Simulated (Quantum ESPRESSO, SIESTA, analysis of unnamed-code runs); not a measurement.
## Where Mg_Al puts its levels in AlAs (F-43m) (SIESTA)

Question: at which Fermi levels does Mg_Al in AlAs (F-43m) change its charge? Model: a cell of 54 host atoms with 1 Al taken out and 1 Mg put in.

Main program and level: SIESTA 5.4.2; SIESTA numerical-orbital DFT, PBEsol, DZP basis, PseudoDojo 0.4.1 potentials converted to PSML; charged supercells in a uniform background, point-charge correction with alignment at far sites.

**1. The structure**

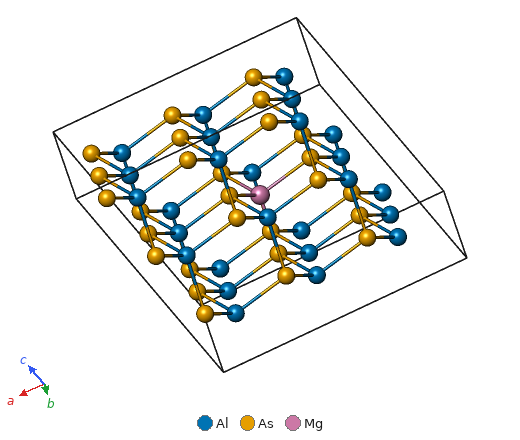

The cell as given, from a free direction (aluminium blue, arsenic orange, magnesium pink).

The cell holds 54 atoms: 26 Al, 27 As and 1 Mg. Its edges and angles: a = 12.091 Å, b = 12.091 Å, c = 12.091 Å, α = 59.9°, β = 59.9°, γ = 59.9°. It derives from AlAs (space group F-43m). Nearest the centre at fractional (0.333, 0.667, 0.667): Mg35 at 0.00 Å, As18 at 2.47 Å, As34 at 2.47 Å, As30 at 2.47 Å, As36 at 2.47 Å, Al21 at 4.03 Å, Al5 at 4.03 Å, Al25 at 4.03 Å.

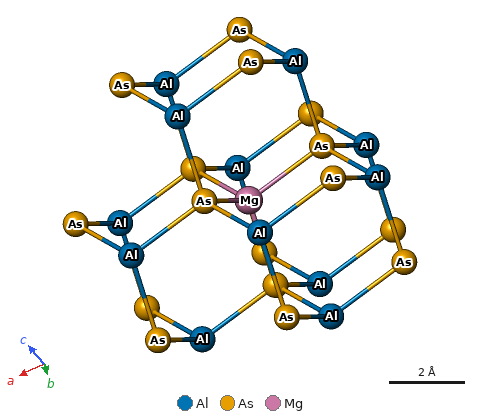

The atoms within 5 Å of the centre.

Coordinates:

```xyz
54
Lattice="0.0079 8.5500 8.5500 8.5500 0.0079 8.5500 8.5500 8.5500 0.0079" Properties=species:S:1:pos:R:3 pbc="T T T"
Al    0.0004    0.0004    0.0004
As    1.4252    1.4252    1.4252
Al    2.8504    2.8504    0.0030
As    4.2752    4.2752    1.4278
Al    5.7004    5.7004    0.0056
As    7.1252    7.1252    1.4305
Al    2.8504    0.0030    2.8504
As    4.2752    1.4278    4.2752
Al    5.7004    2.8530    2.8530
As    7.1252    4.2778    4.2778
Al    8.5503    5.7030    2.8556
As    9.9752    7.1278    4.2805
Al    5.7004    0.0056    5.7004
As    7.1252    1.4305    7.1252
Al    8.5503    2.8556    5.7030
As    9.9752    4.2805    7.1278
Al   11.4003    5.7056    5.7056
As   12.8252    7.1304    7.1304
Al    0.0030    2.8504    2.8504
As    1.4278    4.2752    4.2752
Al    2.8530    5.7004    2.8530
As    4.2778    7.1252    4.2778
Al    5.7030    8.5503    2.8556
As    7.1278    9.9752    4.2805
Al    2.8530    2.8530    5.7004
As    4.2778    4.2778    7.1252
Al    5.7030    5.7030    5.7030
As    7.1278    7.1278    7.1278
Al    8.5530    8.5530    5.7056
As    9.9778    9.9778    7.1304
Al    5.7030    2.8556    8.5503
As    7.1278    4.2805    9.9752
Al    8.5530    5.7056    8.5530
As    9.9778    7.1304    9.9778
Mg   11.4029    8.5556    8.5556
As   12.8278    9.9804    9.9804
Al    0.0056    5.7004    5.7004
As    1.4305    7.1252    7.1252
Al    2.8556    8.5503    5.7030
As    4.2805    9.9752    7.1278
Al    5.7056   11.4003    5.7056
As    7.1304   12.8252    7.1304
Al    2.8556    5.7030    8.5503
As    4.2805    7.1278    9.9752
Al    5.7056    8.5530    8.5530
As    7.1304    9.9778    9.9778
Al    8.5556   11.4029    8.5556
As    9.9804   12.8278    9.9804
Al    5.7056    5.7056   11.4003
As    7.1304    7.1304   12.8252
Al    8.5556    8.5556   11.4029
As    9.9804    9.9804   12.8278
Al   11.4056   11.4056   11.4056
As   12.8304   12.8304   12.8304
```

Known beforehand: the electronic dielectric constant, 10.53, and the static one, 12.59, from a response run on this crystal (DFPT, PBEsol, Quantum ESPRESSO) at that run's own cell.

The cell's shortest repeat is 12.1 Å.

The primitive cell was relaxed at this level beforehand, to 46.23 Å³.

The defect-free supercell was relaxed beforehand, from displaced atoms: they ended at most 0.01 Å from the sites they started about, so the symmetric structure holds.

**2. Band edges**

Levels are counted from the valence top, which comes from the unit cell, dense mesh; the energy of the host comes from the defect-free supercell at the defects' own k-points, so that the host's part of the sampling error cancels.

host.fdf reads:

```
SystemName                      AlAs
SystemLabel                     host
NumberOfSpecies                 2
NumberOfAtoms                   2
%block ChemicalSpeciesLabel
  1   13 Al
  2   33 As
%endblock ChemicalSpeciesLabel
LatticeConstant                 1.0 Ang
%block LatticeVectors
     0.002620000     2.849984000     2.849984000
     2.849984000     0.002620000     2.849984000
     2.849984000     2.849984000     0.002620000
%endblock LatticeVectors
AtomicCoordinatesFormat         Fractional
%block AtomicCoordinatesAndAtomicSpecies
     0.000068741     0.000068741     0.000068741  1
     0.249926875     0.249926875     0.249926875  2
%endblock AtomicCoordinatesAndAtomicSpecies
%block kgrid.MonkhorstPack
   10   0   0  0.00
    0  10   0  0.00
    0   0  10  0.00
%endblock kgrid.MonkhorstPack
XC.Functional                   GGA
XC.Authors                      PBEsol
PAO.BasisSize                   DZP
PAO.EnergyShift                 0.005 Ry
Mesh.Cutoff                     300 Ry
OccupationFunction              FD
ElectronicTemperature           0.01 eV
MaxSCFIterations                150
SCF.MustConverge                true
SCF.Mixer.Method                Pulay
SCF.Mixer.Weight                0.2
SCF.Mixer.History               10
SCF.DM.Tolerance                1.0e-4
SCF.H.Tolerance                 1.0e-3 eV
WriteForces                     true
Charge.Mulliken                 end
```

Run with:

```
OMP_NUM_THREADS=1 siesta host.fdf > host.out
```

The log of the run:

```text
Version         : 5.4.2

                           ***********************
                           *  WELCOME TO SIESTA  *
                           ***********************

[...]
reinit: Reading from file host.fdf

reinit: -----------------------------------------------------------------------
reinit: System Name: AlAs
reinit: -----------------------------------------------------------------------
reinit: System Label: host
reinit: -----------------------------------------------------------------------

initatom: Reading input for the pseudopotentials and atomic orbitals ----------
Species number:   1 Atomic number:   13 Label: Al
Species number:   2 Atomic number:   33 Label: As

[... pseudopotential checks and orbital generation ...]

prinput: Basis input

PAO.BasisType split

%block ChemicalSpeciesLabel
    1   13 Al                      # Species index, atomic number, species label
    2   33 As                      # Species index, atomic number, species label
%endblock ChemicalSpeciesLabel

%block PAO.Basis                 # Define Basis set
# WARNING: This information might be incomplete!
[...]
(Free)E + p*V (eV/cell)    -2945.8793
Target enthalpy (eV/cell)    -2945.8670
[...]
siesta: Final energy (eV):
siesta:  Band Struct. =    -477.781106
siesta:       Kinetic =    2094.732736
siesta:       Hartree =    1025.460157
siesta:         Exch. =    -629.533925
siesta:         Corr. =     -39.760155
siesta:   Exch.-corr. =    -669.294080
siesta:  Ion-electron =   -4159.135716
siesta:       Ion-ion =   -1237.630123
siesta:         Total =   -2945.867026
siesta:         Fermi =      -4.866409
[...]
siesta: Stress tensor (static) (eV/Ang**3):
siesta:     0.000267   -0.000277   -0.000277
siesta:    -0.000277    0.000267   -0.000277
siesta:    -0.000277   -0.000277    0.000267
[...]
siesta: Cell volume =         46.233628 Ang**3
[...]
siesta: Pressure (static):
siesta:                Solid            Molecule  Units
siesta:          -0.00000290         -0.00000292  Ry/Bohr**3
siesta:          -0.00026654         -0.00026794  eV/Ang**3
siesta:          -0.42704974         -0.42929517  kBar
[...]
mulliken: Qtot =       18.000

Mulliken Atomic Populations:
Atom #   charge [q] valence [e]  Species
     1    -0.460703    3.460703  Al
     2     0.460703   14.539297  As
 Total     0.000000

Job completed
```

Run time: 19 s. Hardware: 1 MPI rank of Arm Neoverse V1, shared host; peak memory 0.2 GiB.

The gap at this level is 1.52 eV.

Test of the sampling: at one point at (¼, ¼, ¼) the host's energy lies 98 meV an atom above its value on the primitive cell's dense mesh, too far, so all defect runs take a 2×2×2 mesh.

[end of part 1 of 3]

[Logs are printed without paths, hosts, clocks, repeated set-up lines and the standing remarks that a program may print on its own settings, such as how far it seeks lower states.]

[Hosts, paths, dates, database ids (printed as entryN), source tags and the programs' standing remarks are cut or masked in the printed files.]

[For some hosts the program warned that the k-mesh of the response run may be too coarse for force constants and the static dielectric constant; such warnings are not shown here.]

[Charge tables in the logs are Mulliken or Hirshfeld populations, whose sizes and signs can differ; where basis functions stand at a vacancy, SIESTA counts their charge against the missing atom's valence.]

[In relaxation paths of CP2K, step 0 can be the structure after the first move, since the trajectory file begins there, and the last row can be the final structure solved once more.]

[This study's Quantum ESPRESSO runs used version 7.5.]
